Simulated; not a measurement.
# Zr_B in BP (F-43m), charge −1, part 2 of 2

Wanted: the geometry of Zr_B at charge −1 in BP (F-43m), and the states that it brings. We take a cell of 54 host atoms with 1 B taken out and 1 Zr put in.

Plane-wave PAW DFT, r2SCAN; relaxation and single points of a defect supercell at fixed charge in a uniform background.

So far. Step 2 (Relaxation, r2SCAN): Among the atoms that came to bonding distance: P22–P4 2.46 Å (from 3.21); P22–P20 2.46 Å (from 3.21); P22–P34 2.46 Å (from 3.21).

### 3. Single point on the relaxed structure

Level of this step: plane-wave PAW DFT, r2SCAN; single point of a charged defect supercell on the structure relaxed with r2SCAN; PAW set soft_1.

This run also reports how far each state near the gap is spread.

File qm1.point/input.yaml:

```yaml
crystal:
  checkpoint: "../qm1.relax.run"
  host: checkpoint
total_charge: -1
basis:
  ecutwfc: 500
  xc_grid: 2
hamiltonian:
  xc: r2scan
  pseudopotentials: { kind: paw, paw: { folder: soft_1 } }
kpoints:
  mp_grid: { grid: [2, 2, 2], shift: [0.5, 0.5, 0.5] }
scf:
  occupations: { method: fixed }
  max_iter: 80
output:
  forces: true
  eigenvalues: true
  charged_corrections:
    epsilon: 9.31
    static_epsilon: 9.42
    defect_position: [0.666667, 0.333333, 0.666667]
  eigenstates: { localisation: true }
  populations: true
  band_densities: [{ bands: [v1, v1] }, { bands: [c1, c1] }]
  write_density: true
  write_potential: true
  volumetric_format: npy
checkpoint:
  read: "../qm1.relax.run"
  write: "../qm1.point.run"
  compress: false
  write_wavefunctions: false
  write_every: 100000
```

Run with:

```console
$ dft run input.yaml --threads 4 --pin off --max-ram 7536MiB --backend cpu --events-out ev --progress --plain --runs-dir out
```

Numbers of over 12 decimals in the logs are rounded to 6 here.

What it wrote:

```text
[...]
crystal.checkpoint: the structure is that of <dir>, a `relax` run, at its step 10: its result, under r2scan at a charge of -1 e; 54 atoms read, 0 with a starting moment; crystal.structure_sha256 for this input is
[...]
Crystal: 54 atoms, lattice volume = 630.129 Å³
Basis set: ecut = 500 eV, 16049 PW (Γ), exchange–correlation on 144×144×144 points (8 copies of the dense FFT grid, shifted against one another)
Bands: 167, of which v1, the nominal top of the filled ones, is band 113 counted from 1 (112 counted from 0)
Symmetry: 1 space group operations
[...]
k-points: 4 of 8 (time reversal used)
[...]
Stability of the state it starts from, as read at its close in the unpolarized treatment: not read negative (Ritz values of 1 − χ₀K, real part plus size of imaginary part, from 1.0 to 1.4, by its mixing steps under no symmetry)
[...]
SCF iter   1: F=—  HF=-28772.467273 eV  |F-HF|=—  |Δ(HF+E_count)|=         —  Δρ=7.11e-7  dr2=2.67e-9  dr2_τ=8.76e-11  ethr=3.75e-12  ⟨swp⟩=3.0  Hψ=1576  notcnv=0
[...]
SCF iter   2: F=-28772.467273 eV  HF=-28772.467273 eV  |F-HF|=8.55e-10  |Δ(HF+E_count)|=   1.35e-9  Δρ=4.56e-7  dr2=1.09e-9  dr2_τ=3.01e-11  ethr=1.18e-12  ⟨swp⟩=8.0  Hψ=3048  notcnv=0
SCF 1 converged in 2 iterations: F = -28772.467273 eV  dr2 = 1.09e-9
[...]
SCF converged after 2 iterations
Free energy (F): -28772.467273 eV
[...]
Internal energy: -28772.467273 eV  (E = F + TS)
E sigma→0 (E₀):  -28772.467273 eV
Fermi energy:    10.664986 eV
[...]
--- Forces (eV/Å), atoms counted from 1 ---
  atom   1  B      0.00154456     0.00004678    -0.00248053
  atom   2  P      0.00228648    -0.00185919    -0.00131328
  [... 2 atoms left out ...]
  atom   5  B     -0.00062268     0.00114105    -0.00124809
  [... 3 atoms left out ...]
  atom   9  B     -0.00030205     0.00302257     0.00189964
  [... 12 atoms left out ...]
  atom  22  P     -0.00639033    -0.00312126     0.00488053
  [... 1 atom left out ...]
  atom  24  P     -0.00019371    -0.00018624    -0.00093800
  atom  25  B     -0.00256693     0.00189569     0.00172632
  [... 2 atoms left out ...]
  atom  28  P     -0.00188427    -0.00005333    -0.00082762
  [... 8 atoms left out ...]
  atom  37  B      0.00267773    -0.00202509     0.00194249
  [... 2 atoms left out ...]
  atom  40  P     -0.00016294    -0.00279222    -0.00149252
  [... 6 atoms left out ...]
  atom  47  Zr    -0.00251890    -0.00125081     0.00338527
  [... 3 atoms left out ...]
  atom  51  B      0.00281518     0.00011866     0.00153180
  [... 3 atoms left out ...]
  max |Σ_I F_I| component: 3.11e-3 eV/Å
--- Charged-cell corrections in eV (Makov–Payne, q = -1.000 e, ε = 9.310 of the electrons, 9.420 with the ions) ---
[...]
E_corr1          = +0.260537  (monopole, q²α_M/2εL)
  F Makov-Payne    = n/a  (the rows are of the electrons' constant alone; dft place-levels tells what screens the charge)
[...]
--- Band table (eV) ---
[...]
[... further k-points left out ...]
--- Löwdin populations: 54 sites ---
  site symbol       q [e]
     0      B      3.6478
     1      P      4.2845
  [... 2 atoms left out ...]
     4      B      3.6595
  [... 3 atoms left out ...]
     8      B      3.6595
  [... 12 atoms left out ...]
    21      P      4.5516
  [... 1 atom left out ...]
    23      P      4.5907
    24      B      3.6595
  [... 2 atoms left out ...]
    27      P      4.5906
  [... 8 atoms left out ...]
    36      B      3.6595
  [... 2 atoms left out ...]
    39      P      4.5906
  [... 6 atoms left out ...]
    46     Zr     11.4775
  [... 3 atoms left out ...]
    50      B      3.6595
  [... 3 atoms left out ...]
  spilling = 0.009147 (of n_electrons = 226.000000)
--- Band densities, each state counted as filled ---
  window                                       electrons  max residual (eV)  cut levels
  bands: [v1, v1]                               2.000000             2.8e-9           0
  bands: [c1, c1]                               2.000000             1.3e-5           0
```

The job ended after 29 s (4 threads of Arm Neoverse V1, shared host; peak memory 2.7 GiB; 1.9 min of CPU time).

States next to the filling edge at the first k-point, on the run's own zero (eigenstates.tsv). The participation number counts the atoms that a state is spread over, of 54; bands count from 0.

| spin | band | energy (eV) | occupation | participation | largest share on | share |
| --- | --- | --- | --- | --- | --- | --- |
| both | 107 | 8.910 | 2.00 | 36.5 | P40 | 0.08 |
| both | 108 | 8.911 | 2.00 | 36.6 | P24 | 0.09 |
| both | 109 | 9.315 | 2.00 | 13.6 | P22 | 0.22 |
| both | 110 | 9.519 | 2.00 | 26.8 | Zr47 | 0.11 |
| both | 111 | 9.520 | 2.00 | 26.8 | Zr47 | 0.11 |
| both | 112 | 10.428 | 2.00 | 11.5 | Zr47 | 0.25 |
| both | 113 | 10.880 | 0.00 | 8.3 | Zr47 | 0.33 |
| both | 114 | 10.882 | 0.00 | 8.3 | Zr47 | 0.33 |
| both | 115 | 11.665 | 0.00 | 47.0 | Zr47 | 0.05 |
| both | 116 | 11.665 | 0.00 | 47.0 | Zr47 | 0.05 |
| both | 117 | 11.763 | 0.00 | 47.3 | P48 | 0.03 |

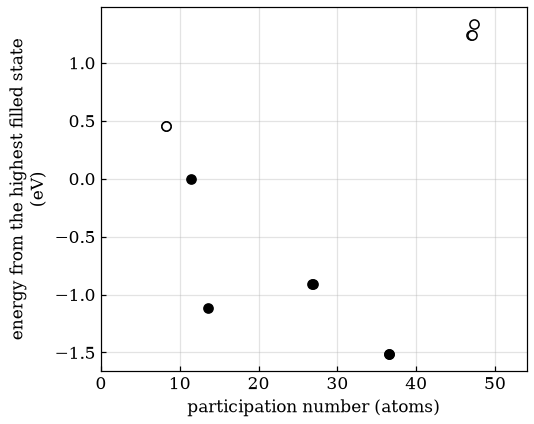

States next to the filling edge at the first k-point: energy against spread. Filled marks are occupied, open marks empty.

Under r2SCAN at the first k-point of a 2×2×2 shifted mesh, the highest filled state is spread over 11 of 54 atoms, and the lowest empty one, 0.45 eV above it, is spread over 8 of 54 atoms.

Valence electrons by atom (Löwdin), nearest atoms first, with the excess over far atoms of the same element, which can also hold differences between inequivalent host sites (the log counts sites from 0):

| atom | distance from the centre (Å) | electrons | excess |
| --- | --- | --- | --- |
| Zr47 | 0.72 | 11.477 | - |
| P40 | 2.09 | 4.591 | 0.298 |
| P28 | 2.10 | 4.591 | 0.298 |
| P24 | 2.10 | 4.591 | 0.298 |
| P22 | 3.01 | 4.552 | 0.259 |
| B5 | 3.22 | 3.659 | 0.010 |
| B9 | 3.22 | 3.659 | 0.010 |
| B37 | 3.22 | 3.660 | 0.010 |

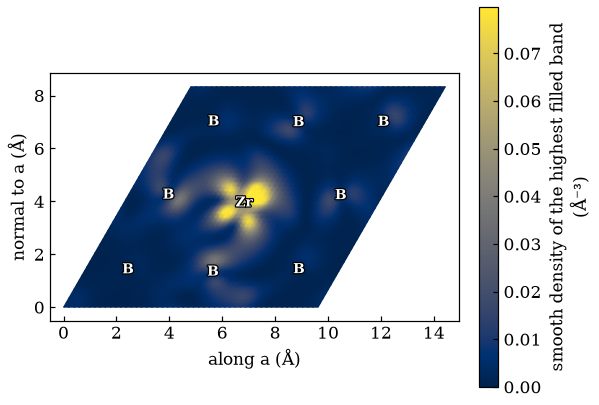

Smooth density of the highest filled band in the ac plane at fractional y = 0.333, through the centre, with atoms of B and Zr within 0.45 Å of it.

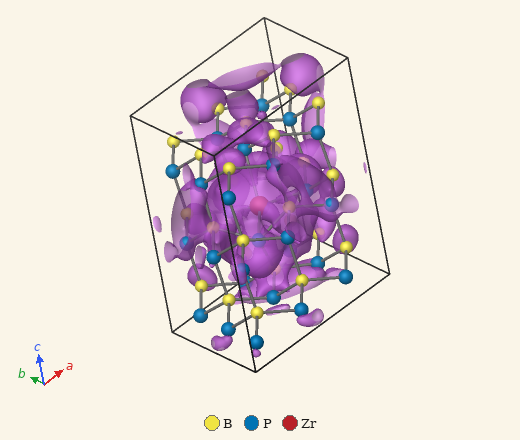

Surface of smooth density of the highest filled band = 0.0039 Å⁻³, which holds about 70 % of the integral of its size.

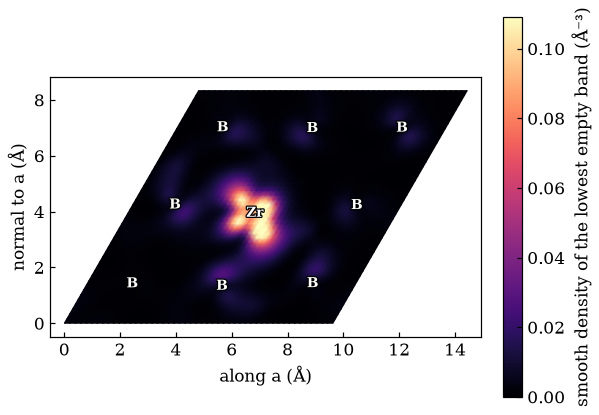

Smooth density of the lowest empty band in the ac plane at fractional y = 0.333, through the centre, with atoms of B and Zr within 0.45 Å of it.

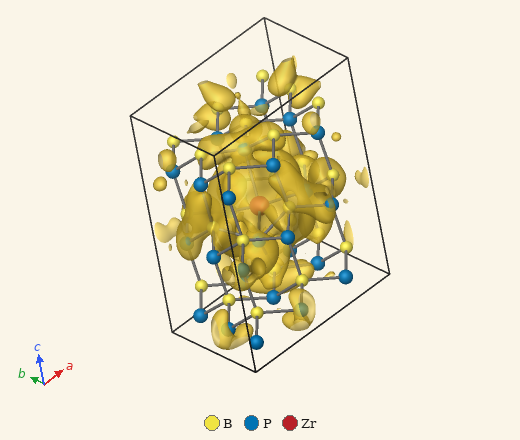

Surface of smooth density of the lowest empty band = 0.004 Å⁻³, which holds about 70 % of the integral of its size.

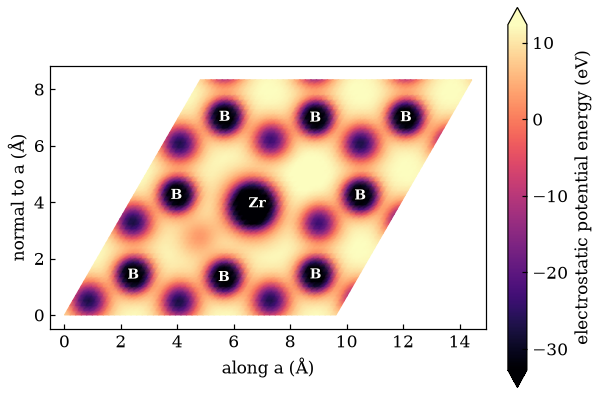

Electrostatic potential energy in the ac plane at fractional y = 0.333, through the centre, with atoms of B and Zr within 0.45 Å of it. With pseudopotentials it is smooth inside the atoms' cores, unlike the true potential.

From the caveats of place-levels on the r2SCAN run of this state at a 2×2×2 shifted mesh, each cut to its opening words:

- charge −1: it parts from the run at its places by a charge that spreads by about 1.5 Å along one vector (1.4 Å or more is wide), by its potential at epsilon 9.31, taken [...]

### 4. Summary of results

```
charge                                                                 : −1
total moment                                                           : none, the run has no spin polarisation
energy gained in the first finished relaxation of this state as set up : 11.56 eV, from the randomly displaced start
largest displacement from the ideal sites                              : 1.04 Å
neighbours of Zr47                                                     : P 2.29, P 2.45, P 2.45, P 2.45, B 2.72, B 2.72, B 2.72 Å
move of Zr47 off its site                                              : 0.72 Å
highest filled state at the first k-point                              : spread over 11 of 54 atoms
lowest empty state at the first k-point                                : 0.45 eV above it, spread over 8 of 54 atoms
```

In words: At charge −1 the cell relaxes by 11.56 eV from its start (a figure that depends in part on that start) in its first finished relaxation; after the last one (r2SCAN) atoms stand up to 1.04 Å from the ideal sites; at the first k-point the highest filled state is spread over 11 of 54 atoms and the lowest empty one lies 0.45 eV above it. place-levels (r2SCAN) holds charge −1 at 0 μB (lowest) and 2 μB (0.39 eV over the lowest), and puts (0/−1) at 1.48 eV above the valence top, with a gap of 1.41 eV. The energy fell by 11.559 eV from the randomly displaced start; against the sites as typed, P22 ends farthest off, by 1.04 Å, once the mean shift is taken out. Zr47 ends 0.72 Å from where it was put, so the defect's name tells the start alone. Against a neutral run at the same places, place-levels reads the difference in charge as wide (1.53 Å where it is widest against the cell, wide from 1.36 Å); the carrier so read can be that of either run. Keep in mind: r2SCAN makes the gap too small and tends to spread out bound carriers.

[Logs are printed without paths, hosts, clocks, repeated set-up lines and the standing remarks that a program may print on its own settings, such as how far it seeks lower states.]

[Hosts, paths, dates, database ids (printed as entryN), source tags and the programs' standing remarks are cut or masked in the printed files.]

[A defect's name tells the site on which it was built; relaxed atoms can leave that site.]

[For some hosts the program warned that the k-mesh of the response run may be too coarse for force constants and the static dielectric constant; such warnings are not shown here.]
